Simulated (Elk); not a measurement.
**Which kernel shows the exciton? All-electron spectra of RbCl (Pm-3m)**

Can a cheap TDDFT kernel stand in for the Bethe-Salpeter equation in RbCl (Pm-3m)?

Program: Elk 11.2.3 (patched build). Level of theory: LDA with a scissors shift, linear response and BSE, all-electron APW+lo. Results are calculated unless marked as measured.

### 1. The starting structure

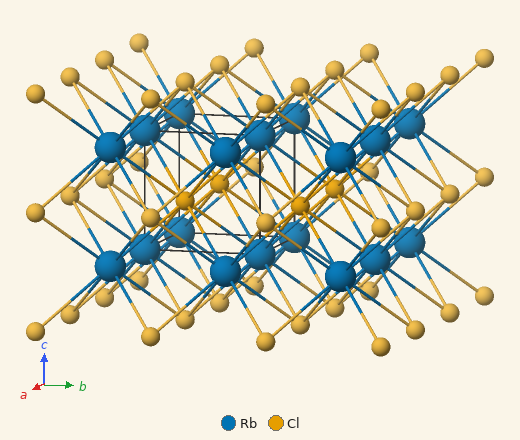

Start, viewed slightly off an axis; rubidium blue, chlorine orange. 2×2×1 cells are drawn. Some periodic images of atoms are drawn too.

The cell and positions are those that the Materials Project relaxed with its own functionals (PBE, PBE+U or r2SCAN), kept fixed. This is not the form that RbCl usually takes at ambient conditions.

### 2. Ground state

The input, elk.in:

```
tasks
  0

xctype
  3

rgkmax
  8.5

gmaxvr
  18.0

lmaxapw
  10

lmaxo
  8

nxlo
  2

lorbcnd
  .true.

autolinengy
  .true.

tshift
  .false.

ngridk
  6 6 6

swidth
  0.0005

maxscl
  80

sppath
  './'

avec
  7.4379062985 0.0000000000 0.0000000000
  0.0000000000 7.4379062985 0.0000000000
  0.0000000000 0.0000000000 7.4379062985

atoms
  2
  'Rb.in'
  1
  0.0000000000 0.0000000000 0.0000000000
  'Cl.in'
  1
  0.5000000000 0.5000000000 0.5000000000
```

Run with:

```console
OMP_NUM_THREADS=4 elk > log
```

Numbers of over 12 decimals in the logs are rounded to 6 here.

Log:

```text
┌─────────────────────────┐
│ Elk code version 11.2.3 │
└─────────────────────────┘

All units are atomic (Hartree, Bohr, etc.)

┌─────────────────────────────────────────────────┐
│ Ground-state run starting from atomic densities │
└─────────────────────────────────────────────────┘

Lattice vectors :
   7.437906298       0.000000000       0.000000000
   0.000000000       7.437906298       0.000000000
   0.000000000       0.000000000       7.437906298

Reciprocal lattice vectors :
  0.8447518771       0.000000000       0.000000000
   0.000000000      0.8447518771       0.000000000
   0.000000000       0.000000000      0.8447518771

Unit cell volume      :    411.4832001
Brillouin zone volume :   0.6028197831

Muffin-tin inner radius fraction :   0.1000000000E-01

Nuclei treated as point charges

Species : 1 (Rb)
 parameters loaded from : Rb.in
 name : rubidium
 nuclear charge    :   -37.00000000
 electronic charge :    37.00000000
 atomic mass :    155798.2686
 muffin-tin radius :    2.600000000
 number of radial points in muffin-tin :    597
 inner part over the whole radius :   0.9947532429E-02
 number on inner part of muffin-tin    :    424
 approximate nuclear radius :   0.7999050501E-04
 number of mesh points to nuclear radius :    207
 atomic positions (lattice), magnetic fields (Cartesian) :
  1 :   0.00000000  0.00000000  0.00000000    0.00000000  0.00000000  0.00000000

Species : 2 (Cl)
 parameters loaded from : Cl.in
 name : chlorine
 nuclear charge    :   -17.00000000
 electronic charge :    17.00000000
 atomic mass :    64626.86550
 muffin-tin radius :    2.200000000
 number of radial points in muffin-tin :    397
 inner part over the whole radius :   0.9992010025E-02
 number on inner part of muffin-tin    :    278
 approximate nuclear radius :   0.6305718926E-04
 number of mesh points to nuclear radius :    127
 atomic positions (lattice), magnetic fields (Cartesian) :
  1 :   0.50000000  0.50000000  0.50000000    0.00000000  0.00000000  0.00000000

Total number of atoms per unit cell :    2
Total muffin-tin volume :    118.2244147
 ratio of muffin-tin to unit cell volume :   0.2873128592

Spin treatment :
 spin-unpolarised

Number of Bravais lattice symmetries :   48
Number of crystal symmetries         :   48
Crystal has inversion symmetry
Real symmetric eigensolver will be used

k-point grid :      6     6     6
k-point offset :    0.000000000       0.000000000       0.000000000
k-point set is reduced with full crystal symmetry group
Total number of k-points :       20

Muffin-tin radius times maximum |G+k| :    8.500000000
 using average radius
Maximum |G+k| for APW functions       :    3.541666667
Maximum (1/2)|G+k|²                   :    6.271701389
Maximum |G| for potential and density :    18.00000000
Constant for pseudocharge density :   12
 order of it for each species :   19  19
[...]
│ Loop number : 1 │
└─────────────────┘

Energies :
 Fermi                       :    -0.111063
 sum of occupied eigenvalues :     -2011.6593499030
 electron kinetic            :      3523.7509743862
 core electron kinetic       :      3465.7848812283
 Coulomb                     :     -6838.1429374684
 Coulomb potential           :     -5365.8478417170
 nuclear-nuclear             :     -384.05126671371
 electron-nuclear            :     -7547.7273036664
 Hartree                     :      1093.6356329117
 Madelung                    :     -4155.2190166099
 xc potential                :     -169.56248257226
 exchange                    :     -119.52333344151
 correlation                 :     -4.717282
 electron entropic           :    -0.10725780632344E-11
 total energy                :     -3438.6325781729

Difference between fixed linearisation and Fermi energies (dlefe) :  -0.1425636689

Density of states at Fermi energy :   0.1999517162E-06
 (states/Hartree/unit cell)

Estimated indirect band gap :   0.2041908432
 from k-point 10 to k-point 1
Estimated direct band gap   :   0.2058153506
 at k-point 1

Charges :
 core                        :    38.00000000
 valence                     :    16.00000000
 interstitial                :    2.836924318
 muffin-tins (core leakage)
  species : 1 (Rb)
   atom 1                    :    35.32255603     (  0.9004642921E-04)
  species : 2 (Cl)
   atom 1                    :    15.84051965     (  0.7587233444E-05)
 total in muffin-tins        :    51.16307568
 total calculated charge     :    53.99991653
 total charge                :    54.00000000
 error                       :   0.8346775412E-04

[... loops left out ...]

┌──────────────────┐
│ Loop number : 15 │
└──────────────────┘

Energies :
 Fermi                       :     0.36936951043687E-01
 sum of occupied eigenvalues :     -2006.3312195755
 electron kinetic            :      3523.7481707260
 core electron kinetic       :      3465.9112073270
 Coulomb                     :     -6837.8570453735
 Coulomb potential           :     -5365.6213704157
 nuclear-nuclear             :     -384.05126671371
 electron-nuclear            :     -7547.4076030019
 Hartree                     :      1093.6018243421
 Madelung                    :     -4155.0463601656
 xc potential                :     -164.45801988573
 exchange                    :     -119.45849206069
 correlation                 :     -4.713799
 electron entropic           :    -0.10408738969437E-11
 total energy                :     -3438.2811660732

Difference between fixed linearisation and Fermi energies (dlefe) :  -0.1800606187

Density of states at Fermi energy :   0.1999513573E-06
 (states/Hartree/unit cell)

Estimated indirect band gap :   0.1663035744
 from k-point 10 to k-point 1
Estimated direct band gap   :   0.1698225200
 at k-point 1

Charges :
 core                        :    38.00000000
 valence                     :    16.00000000
 interstitial                :    2.983653425
 muffin-tins (core leakage)
  species : 1 (Rb)
   atom 1                    :    35.38469957     (  0.8748498972E-04)
  species : 2 (Cl)
   atom 1                    :    15.63164701     (  0.7629777055E-05)
 total in muffin-tins        :    51.01634657
 total calculated charge     :    53.99991936
 total charge                :    54.00000000
 error                       :   0.8064350049E-04

┌──────────────────────────────┐
│ Self-consistent loop stopped │
└──────────────────────────────┘

Wrote STATE.OUT
```

Elapsed: 7.8 s, on 4 threads of Arm Neoverse V2, shared host; peak memory 0.18 GiB; 23 s of CPU time.

Gap 4.53 eV, least direct gap 4.62 eV on this mesh.

### 3. TB09 potential

The TB09 potential is fitted to give wider gaps than a GGA at the cost of a density functional; the difference of the two least direct gaps sets the scissors shift.

elk.in, as its differences from that of step 2:

```diff
@@ -4,3 +4,3 @@
 xctype
-  3
+  100 208 12
 
@@ -18,9 +18,3 @@
 
-nxlo
-  2
-
 lorbcnd
-  .true.
-
-autolinengy
   .true.
@@ -37,3 +31,12 @@
 maxscl
-  80
+  35
+
+mixtype
+  3
+
+epspot
+  1.e-5
+
+epsengy
+  1.0
```

Run with:

```console
OMP_NUM_THREADS=4 elk > log
```

Log:

```text
┌─────────────────────────┐
│ Elk code version 11.2.3 │
└─────────────────────────┘

All units are atomic (Hartree, Bohr, etc.)

┌─────────────────────────────────────────────────┐
│ Ground-state run starting from atomic densities │
└─────────────────────────────────────────────────┘

Lattice vectors :
   7.437906298       0.000000000       0.000000000
   0.000000000       7.437906298       0.000000000
   0.000000000       0.000000000       7.437906298

Reciprocal lattice vectors :
  0.8447518771       0.000000000       0.000000000
[...]
valence                     :    16.00000000
 interstitial                :    2.650261873
 muffin-tins (core leakage)
  species : 1 (Rb)
   atom 1                    :    35.48525960     (  0.8646917381E-04)
  species : 2 (Cl)
   atom 1                    :    15.86447853     (  0.1425737571E-04)
 total in muffin-tins        :    51.34973813
 total calculated charge     :    53.99991523
 total charge                :    54.00000000
 error                       :   0.8476856200E-04

Tran-Blaha '09 constant c :    1.367137922

┌──────────────────────────────┐
│ Self-consistent loop stopped │
└──────────────────────────────┘

Wrote STATE.OUT
[key lines of the parts left out:]
total energy                :     -3313.6104094322
```

Run time: 38 s. Hardware: 4 threads; peak memory 0.2 GiB.

Gap 7.52 eV, least direct gap 7.59 eV on this mesh. The potential's own target was not met, but the gap had settled. The shift taken is 2.966 eV.

### 4. Shifted mesh for spectra

Spectra converge faster on a mesh shifted off the symmetry points, so the states are solved again there.

elk.in, as its differences from that of step 3:

```diff
@@ -4,3 +4,3 @@
 xctype
-  100 208 12
+  3
 
@@ -18,3 +18,9 @@
 
+nxlo
+  2
+
 lorbcnd
+  .true.
+
+autolinengy
   .true.
@@ -25,3 +31,3 @@
 ngridk
-  6 6 6
+  4 4 4
 
@@ -31,12 +37,9 @@
 maxscl
-  35
+  80
 
-mixtype
-  3
+vkloff
+  0.05 0.15 0.25
 
-epspot
-  1.e-5
-
-epsengy
-  1.0
+nempty
+  10
```

Run with:

```console
OMP_NUM_THREADS=4 elk > log
```

Log:

```text
┌─────────────────────────┐
│ Elk code version 11.2.3 │
└─────────────────────────┘

All units are atomic (Hartree, Bohr, etc.)

┌─────────────────────────────────────────────────┐
│ Ground-state run starting from atomic densities │
└─────────────────────────────────────────────────┘

Lattice vectors :
   7.437906298       0.000000000       0.000000000
   0.000000000       7.437906298       0.000000000
   0.000000000       0.000000000       7.437906298

Reciprocal lattice vectors :
  0.8447518771       0.000000000       0.000000000
[...]
Charges :
 core                        :    38.00000000
 valence                     :    16.00000000
 interstitial                :    2.983476457
 muffin-tins (core leakage)
  species : 1 (Rb)
   atom 1                    :    35.38467956     (  0.8748444451E-04)
  species : 2 (Cl)
   atom 1                    :    15.63184398     (  0.7630230083E-05)
 total in muffin-tins        :    51.01652354
 total calculated charge     :    53.99991981
 total charge                :    54.00000000
 error                       :   0.8019400865E-04

┌──────────────────────────────┐
│ Self-consistent loop stopped │
└──────────────────────────────┘

Wrote STATE.OUT
[key lines of the parts left out:]
total energy                :     -3438.2811369694
```

Run time: 19 s. Hardware: 4 threads; peak memory 0.22 GiB.

Gap 4.68 eV, least direct gap 4.77 eV on this mesh.

### 5. Independent particles

The simplest spectrum: a sum over transitions, no local fields.

elk.in, as its differences from that of step 4:

```diff
@@ -1,3 +1,4 @@
 tasks
-  0
+  120
+  121
 
@@ -33,8 +34,2 @@
 
-swidth
-  0.0005
-
-maxscl
-  80
-
 vkloff
@@ -44,2 +39,20 @@
   10
+
+swidth
+  0.00551
+
+scissor
+  0.10899
+
+gmaxrf
+  2.5
+
+wplot
+  331 100 0
+  0.0 0.6096
+
+optcomp
+  1 1
+  2 2
+  3 3
```

Run with:

```console
OMP_NUM_THREADS=4 elk > log
```

Log:

```text
┌─────────────────────────────────┐
│ Elk code version 11.2.3 started │
└─────────────────────────────────┘

┌────────────────────┐
│ Current task : 120 │
└────────────────────┘

Info(genpmat): 1 of 64 k-points
Info(genpmat): 2 of 64 k-points
[... further progress lines ...]

Info(writepmat):
 momentum matrix elements written to file PMAT.OUT

┌────────────────────┐
│ Current task : 121 │
└────────────────────┘
Info(dielectric): 2 of 64 k-points
Info(dielectric): 4 of 64 k-points
[... further progress lines ...]

Info(dielectric):
 dielectric tensor written to EPSILON_ij.OUT
 optical conductivity written to SIGMA_ij.OUT
 for components
  i = 1, j = 1
  i = 2, j = 2
  i = 3, j = 3

┌──────────────────┐
│ Elk code stopped │
└──────────────────┘
```

The job ended after 1.3 s (4 threads; peak memory 0.12 GiB; 4.1 s of CPU time).

ε(0) = 2.56, tallest peak 4.34 at 12.83 eV.

### 6. RPA with local fields

Local fields come in through the Hartree kernel.

elk.in, as its differences from that of step 5:

```diff
@@ -1,4 +1,3 @@
 tasks
-  120
-  121
+  320
 
@@ -47,3 +46,3 @@
 gmaxrf
-  2.5
+  1.5
 
@@ -57,2 +56,5 @@
   3 3
+
+fxctype
+  1
```

Run with:

```console
OMP_NUM_THREADS=4 elk > log
```

Log:

```text
┌─────────────────────────────────┐
│ Elk code version 11.2.3 started │
└─────────────────────────────────┘

┌────────────────────┐
│ Current task : 320 │
└────────────────────┘
Info(tddftlr): 1 of 64 k-points
Info(tddftlr): 2 of 64 k-points
[... further progress lines ...]

Info(tddftlr):
 Dielectric tensor written to EPSILON_TDDFT_ij.OUT
 Inverse written to EPSINV_TDDFT_ij.OUT
 Macroscopic part written to EPSM_TDDFT_ij.OUT
 for components
  i = 1, j = 1
  i = 2, j = 2
  i = 3, j = 3

 Faraday angle parameters Δδ and Δβ written to FARADAY.OUT
 MOKE Kerr angle written to KERR_TDDFT.OUT
 Magnetic linear dichroism (MLD) spectrum written to MLD.OUT

 Note that the q-vector is zero and therefore the head of the
 tensor is a 3 × 3 matrix and the wings are 3 × ngrf matrices

┌──────────────────┐
│ Elk code stopped │
└──────────────────┘
```

Elapsed: 4.2 s, on 4 threads; peak memory 0.15 GiB; 16 s of CPU time.

ε(0) = 2.26, tallest peak 3.03 at 10.22 eV.

### 7. Bootstrap kernel

The bootstrap kernel is long-ranged and tied to the screening, and can bind an exciton.

elk.in, as its differences from that of step 6:

```diff
@@ -58,3 +58,3 @@
 fxctype
-  1
+  210
```

Run with:

```console
OMP_NUM_THREADS=4 elk > log
```

Log:

```text
┌─────────────────────────────────┐
│ Elk code version 11.2.3 started │
└─────────────────────────────────┘

┌────────────────────┐
│ Current task : 320 │
└────────────────────┘
Info(tddftlr): 1 of 64 k-points
Info(tddftlr): 2 of 64 k-points
[... further progress lines ...]
Info(tddftlr): done 10 bootstrap iterations
 head of matrix v⁻¹⸍² f_xc v⁻¹⸍² :   0.2791911394
  multiplied by -4π gives α :   -3.508419330
Info(tddftlr): done 20 bootstrap iterations
 head of matrix v⁻¹⸍² f_xc v⁻¹⸍² :   0.2791248524
  multiplied by -4π gives α :   -3.507586342

Info(tddftlr):
 Dielectric tensor written to EPSILON_TDDFT_ij.OUT
 Inverse written to EPSINV_TDDFT_ij.OUT
 Macroscopic part written to EPSM_TDDFT_ij.OUT
 for components
  i = 1, j = 1
  i = 2, j = 2
  i = 3, j = 3

 Faraday angle parameters Δδ and Δβ written to FARADAY.OUT
 MOKE Kerr angle written to KERR_TDDFT.OUT
 Magnetic linear dichroism (MLD) spectrum written to MLD.OUT

 Note that the q-vector is zero and therefore the head of the
 tensor is a 3 × 3 matrix and the wings are 3 × ngrf matrices

┌──────────────────┐
│ Elk code stopped │
└──────────────────┘
```

The job ended after 4.5 s (4 threads; peak memory 0.15 GiB; 16 s of CPU time).

ε(0) = 2.68, tallest peak 6.25 at 9.37 eV.

### 8. Adiabatic LDA kernel

A local kernel lacks the 1/q² term that binds excitons in a solid.

elk.in, as its differences from that of step 7:

```diff
@@ -58,3 +58,3 @@
 fxctype
-  210
+  3
```

Run with:

```console
OMP_NUM_THREADS=4 elk > log
```

Log:

```text
┌─────────────────────────────────┐
│ Elk code version 11.2.3 started │
└─────────────────────────────────┘

┌────────────────────┐
│ Current task : 320 │
└────────────────────┘
Info(tddftlr): 1 of 64 k-points
Info(tddftlr): 3 of 64 k-points
[... further progress lines ...]

Info(tddftlr):
 Dielectric tensor written to EPSILON_TDDFT_ij.OUT
 Inverse written to EPSINV_TDDFT_ij.OUT
 Macroscopic part written to EPSM_TDDFT_ij.OUT
 for components
  i = 1, j = 1
  i = 2, j = 2
  i = 3, j = 3

 Faraday angle parameters Δδ and Δβ written to FARADAY.OUT
 MOKE Kerr angle written to KERR_TDDFT.OUT
 Magnetic linear dichroism (MLD) spectrum written to MLD.OUT

 Note that the q-vector is zero and therefore the head of the
 tensor is a 3 × 3 matrix and the wings are 3 × ngrf matrices

┌──────────────────┐
│ Elk code stopped │
└──────────────────┘
```

Wall time 6.2 s (4 threads); peak memory 0.15 GiB; 18 s of CPU time.

ε(0) = 2.38, tallest peak 3.44 at 12.98 eV.

### 9. Inverse dielectric matrix

The static inverse dielectric matrix screens the electron-hole attraction in the next steps.

elk.in, as its differences from that of step 8:

```diff
@@ -1,3 +1,3 @@
 tasks
-  320
+  180
 
@@ -46,3 +46,3 @@
 gmaxrf
-  1.5
+  2.5
 
@@ -56,5 +56,2 @@
   3 3
-
-fxctype
-  3
```

Run with:

```console
OMP_NUM_THREADS=4 elk > log
```

Log:

```text
┌─────────────────────────────────┐
│ Elk code version 11.2.3 started │
└─────────────────────────────────┘

┌────────────────────┐
│ Current task : 180 │
└────────────────────┘

Info(epsinv): 1 of 10 q-points
Info(epsinv): 2 of 10 q-points
[... further progress lines ...]

Info(writeepsinv):
 inverse RPA dielectric function, ϵ⁻¹(G,G',q,w), written to EPSINV.OUT

┌──────────────────┐
│ Elk code stopped │
└──────────────────┘
```

Wall time 60 s (4 threads); peak memory 0.15 GiB.

### 10. BSE

Light makes an electron and a hole together. The Bethe-Salpeter equation adds their screened attraction and their exchange, in a window of bands around the gap.

elk.in, as its differences from that of step 9:

```diff
@@ -1,3 +1,5 @@
 tasks
-  180
+  185
+  186
+  187
 
@@ -57,2 +59,8 @@
 
+nvbse
+  3
+
+ncbse
+  3
+
 sppath
```

Run with:

```console
OMP_NUM_THREADS=4 elk > log
```

Log:

```text
┌─────────────────────────────────┐
│ Elk code version 11.2.3 started │
└─────────────────────────────────┘

┌────────────────────┐
│ Current task : 185 │
└────────────────────┘

Info(writehmlbse): setting up BSE Hamiltonian matrix
Info(hmlxbse): 1 of 64 k-points
Info(hmlxbse): 2 of 64 k-points
[... further progress lines ...]

Info(writehmlbse): BSE Hamiltonian matrix written to HMLBSE.OUT

┌────────────────────┐
│ Current task : 186 │
└────────────────────┘
Info(writeevbse): diagonalising the BSE Hamiltonian matrix

Info(writeevbse):
 BSE eigenvectors and eigenvalues written to EVBSE.OUT
 BSE eigenvalues written to EIGVAL_BSE.OUT

┌────────────────────┐
│ Current task : 187 │
└────────────────────┘

Info(dielectric_bse):
 dielectric tensor written to EPSILON_BSE_ij.OUT
 for components
  i = 1, j = 1
  i = 2, j = 2
  i = 3, j = 3

┌──────────────────┐
│ Elk code stopped │
└──────────────────┘
```

Elapsed: 40 s, on 4 threads; peak memory 0.16 GiB.

ε(0) = 1.90, tallest peak 4.48 at 8.62 eV; lowest state 6.586 eV.

The ε₂, BSE has structure finer than the step of the table below, so its rows give means over 1 eV, whole bins alone (the curve runs from 0 to 16.5 eV). Peaks (eV: height): 6.6: 4.25, 7.5: 3.83, 8.6: 4.48.

Broadening 0.15 eV; scissors 2.97 eV from TB09; shifted mesh; transition window only; mean of xx, yy and zz. Limits: finite bands, cutoff and mesh; coarse k mesh; exciton not shown settled in the k mesh. The ε₂, BSE by photon energy; means over each step:

```tsv
photon energy (eV)	ε₂, BSE
1	0.00445
2	0.00995
3	0.0183
4	0.0343
5	0.0788
6	0.605
7	2.56
8	3.01
9	2.21
10	1.56
11	0.906
12	0.342
13	0.0562
14	0.0238
15	0.0148
16	0.0103
```

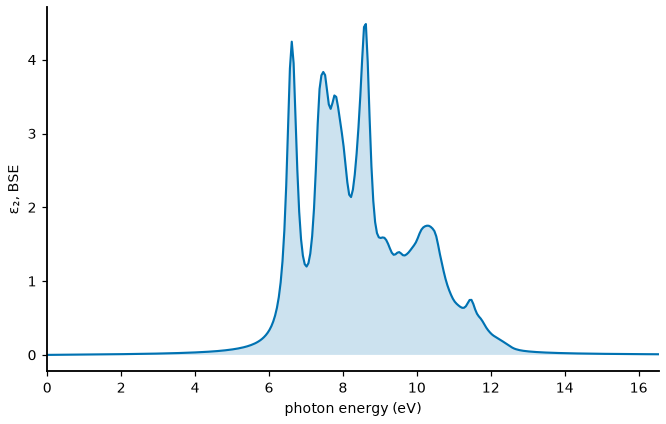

ε₂, BSE, plotted against photon energy.

### 11. BSE, triplet (no exchange term)

elk.in, as its differences from that of step 10:

```diff
@@ -65,2 +65,5 @@
 
+hxbse
+  .false.
+
 sppath
```

Run with:

```console
OMP_NUM_THREADS=4 elk > log
```

Log:

```text
┌─────────────────────────────────┐
│ Elk code version 11.2.3 started │
└─────────────────────────────────┘

┌────────────────────┐
│ Current task : 185 │
└────────────────────┘

Info(writehmlbse): setting up BSE Hamiltonian matrix
Info(hmldbse): 1 of 64 k-points
Info(hmldbse): 3 of 64 k-points
[... further progress lines ...]

Info(writehmlbse): BSE Hamiltonian matrix written to HMLBSE.OUT

┌────────────────────┐
│ Current task : 186 │
└────────────────────┘
Info(writeevbse): diagonalising the BSE Hamiltonian matrix

Info(writeevbse):
 BSE eigenvectors and eigenvalues written to EVBSE.OUT
 BSE eigenvalues written to EIGVAL_BSE.OUT

┌────────────────────┐
│ Current task : 187 │
└────────────────────┘

Info(dielectric_bse):
 dielectric tensor written to EPSILON_BSE_ij.OUT
 for components
  i = 1, j = 1
  i = 2, j = 2
  i = 3, j = 3

┌──────────────────┐
│ Elk code stopped │
└──────────────────┘
```

Wall time 32 s (4 threads); peak memory 0.16 GiB; 2.1 min of CPU time.

The lowest triplet lies at 6.506 eV; without spin-orbit coupling triplets are dark, so no spectrum is read.

[end of part 1 of 2]

[Paths, hosts, dates, memory and timing lines, banners, echoed tables and standing remarks are left out of the program output.]

[Logs are printed without paths, hosts, clocks, repeated set-up lines and the standing remarks that a program may print on its own settings, such as how far it seeks lower states.]

[Runs of the session that timed out or met a known fault of the program may be left out.]

[Hosts, paths, dates, database ids (printed as entryN), source tags and the programs' standing remarks are cut or masked in the printed files.]
